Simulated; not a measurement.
# CaF₂: infrared lines

Fluorite (CaF₂) in the cubic space group Fm3̄m; a = 5.326 Å. The modes were computed with LDA by linear response (a plane-wave cutoff of 420 eV and 8 × 8 × 8 k-points), at the computed lattice constants. Each line is drawn with a width of 8 cm⁻¹, chosen for the plot; the lines are those of transverse modes, and the longitudinal ones of polar modes lie higher.

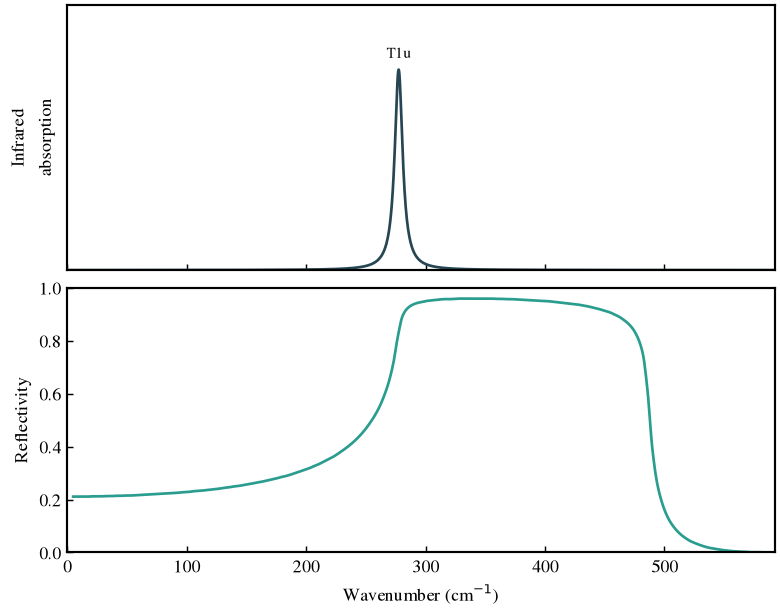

Of the 9 modes at the zone centre three are acoustic. The other 6 lie at two frequencies. Only the T1u mode at 277.5 cm⁻¹ shows in the infrared spectrum. The vibrations raise the dielectric constant from 2.37 (electrons alone) to 7.28. By the Lyddane–Sachs–Teller relation the longitudinal partner of the single infrared mode then lies at 487 cm⁻¹. More than 80 % of the light is reflected from about 275 to 480 cm⁻¹: the reststrahlen band. The reflectivity treats each mode as an oscillator whose damping is assumed to be 2 % of its frequency.

Measured cost: 7.5 s on 4 threads of Arm Neoverse V1, shared host (DFPT phonons, LDA, CaF2, 3 atoms, k-mesh 8×8×8, cutoff 420 eV).
